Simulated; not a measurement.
# Structure of BaGe₂

BaGe₂, tetragonal, space group I4₁/amd (No. 141), with a = 4.814 Å and c = 14.874 Å. This is the relaxed structure, by PBE.

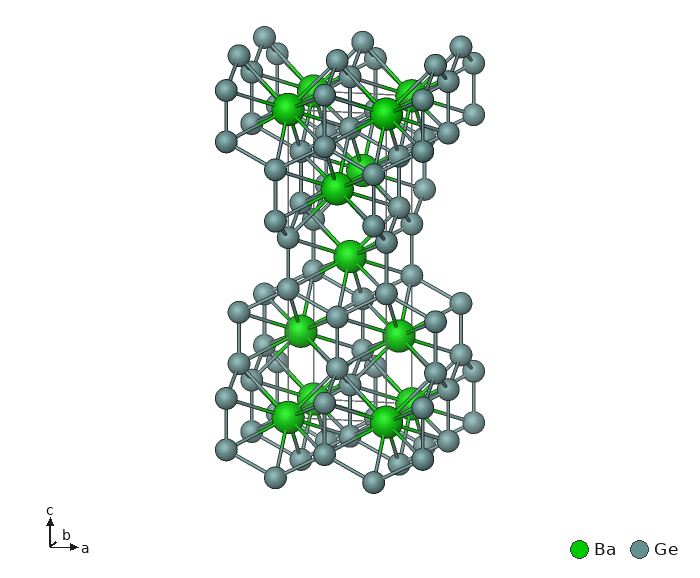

Thin lines mark the conventional cell. Atoms beyond the cell are drawn where they complete the neighbours of those inside.

Around each Ba lie twelve Ge, four at 3.45 Å and eight at 3.62 Å. Each Ge is bound to six Ba and three Ge. Taken together, the bonds run through the whole crystal in three dimensions.

The conventional cell holds 4 formula units in 344.7 Å³, which makes a density of 5.44 g/cm³. The relaxed cell's volume is 2.9 % larger than the measured one.

Run time: 54 s on 4 threads of Arm Neoverse V1, shared host (cell relaxation, PBE, BaGe2, 6 atoms, k-mesh 10×10×10, cutoff 420 eV).
